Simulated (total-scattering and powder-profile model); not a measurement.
# What X-rays and neutrons weigh differently in Mn₄Be₃Si₃SO₁₂

Mn₄Be₃Si₃SO₁₂, cubic, space group P4̄3n (No. 218), a = 8.236 Å. Both functions were computed from this structure, cut at Q = 22 Å⁻¹.

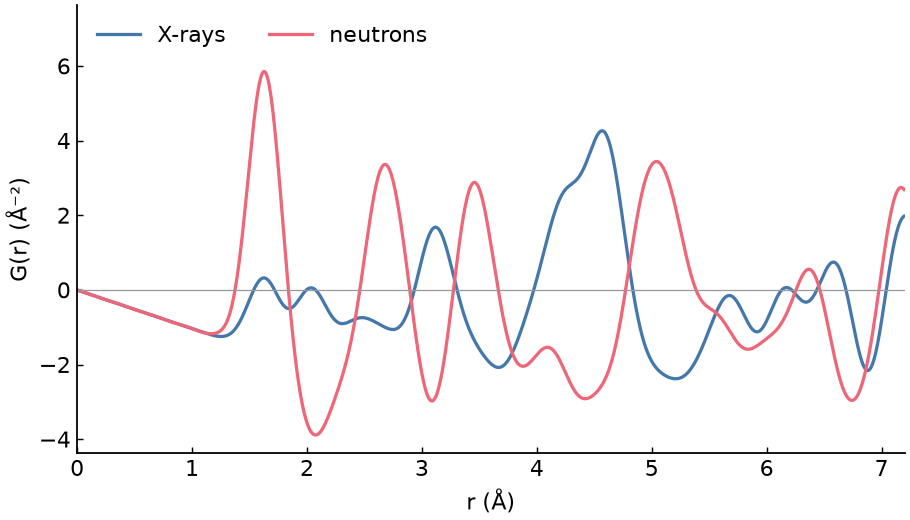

Every pair of atoms contributes at the same distance to both curves, but not with the same weight, since it counts by the product of what both atoms scatter. Mn–Mn pairs, nearest at 3.93 Å, have a weight of 4.67 with X-rays and 0.84 with neutrons (1 would be a pair of average scatterers). X-rays weigh atoms by their electrons (Mn 25, S 16, Si 14, O 8 and Be 4), neutrons by nuclear scattering lengths (Mn −3.7 fm, S 2.8 fm, Si 4.1 fm, O 5.8 fm and Be 7.8 fm).
